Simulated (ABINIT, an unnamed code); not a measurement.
Two runs on CdS (Hawleyite).

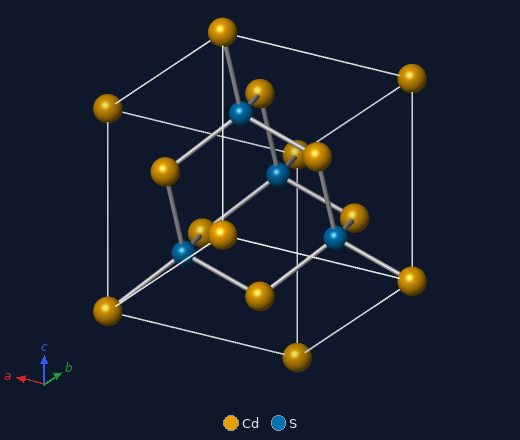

The structure (cadmium orange, sulfur blue). Bonds to atoms that aren't drawn are left out. Some periodic images of atoms are drawn too.

```xyz
2
Lattice="0.0000 2.9165 2.9165 2.9165 0.0000 2.9165 2.9165 2.9165 0.0000" Properties=species:S:1:pos:R:3 pbc="T T T"
Cd    0.0000    0.0000    0.0000
S     1.4582    1.4583    1.4582
```

The cell and positions come from the Crystallography Open Database and are kept as given unless a step says otherwise.

The first (ABINIT, G0W0 on PBE, norm-conserving files, 4×4×4 mesh, 58 bands, screening to 114.3 eV, Godby-Needs plasmon pole) moved the gap on the mesh from 1.14 eV to 2.03 eV.

**Question.** What gap does the second give (ABINIT, G0W0 on PBE, norm-conserving files, 4×4×4 mesh, 125 bands, screening to 176.9 eV, Godby-Needs plasmon pole)?

2.09 eV, that is +0.05 eV from the first. More bands and a higher cutoff deepen the correlation part, unequally for the two edges.

In the G0W0 run levels were corrected at 1 k point alone, so a gap called «on the mesh» is the least over those, and an edge elsewhere would be missed.

The 4×4×4 mesh is coarse for this cell, which bears on the long-range parts of exchange and screening.

Wall times in the study that this comes from, which may hold more runs than are used here (ABINIT, PBE, CdS, 2 atoms, cutoff 47 Ha), all on 4 MPI ranks of Intel Xeon Platinum 8488C (Sapphire Rapids), shared host:

| run | k-mesh | bands | screening cutoff | frequencies | wall time |
| --- | --- | --- | --- | --- | --- |
| SCF | 6×6×6 | – | – | – | 16 s |
| states at fixed density | 4×4×4 | 137 | – | – | 53 s |
| screening | 4×4×4 | 58 | 4.2 Ha | plasmon pole | 15 s |
| G0W0 self-energy | 4×4×4 | 58 | 4.2 Ha | plasmon pole | 3.8 s |
| screening | 4×4×4 | 125 | 6.5 Ha | plasmon pole | 58 s |
| G0W0 self-energy | 4×4×4 | 125 | 6.5 Ha | plasmon pole | 9.1 s |

Each time is that of one step. Some steps read the files of earlier runs, which need not all be listed here.

[Paths, hosts, dates, memory and timing lines, banners, echoed tables and standing remarks are left out of the program output.]

[Logs are printed without paths, hosts, clocks, repeated set-up lines and the standing remarks that a program may print on its own settings, such as how far it seeks lower states.]

[Runs of the session that timed out or met a known fault of the program may be left out.]

[Hosts, paths, dates, database ids (printed as entryN), source tags and the programs' standing remarks are cut or masked in the printed files.]

[G0W0 gaps are taken among the corrected bands and points alone; a level outside them can change the order at an edge.]

[Where the unnamed code stands beside ABINIT at settings called matched, ABINIT's density can come from a denser mesh and the files from another edition; pairs whose starting gaps differed by over 0.03 eV were left out, so agreement reads better than it is.]
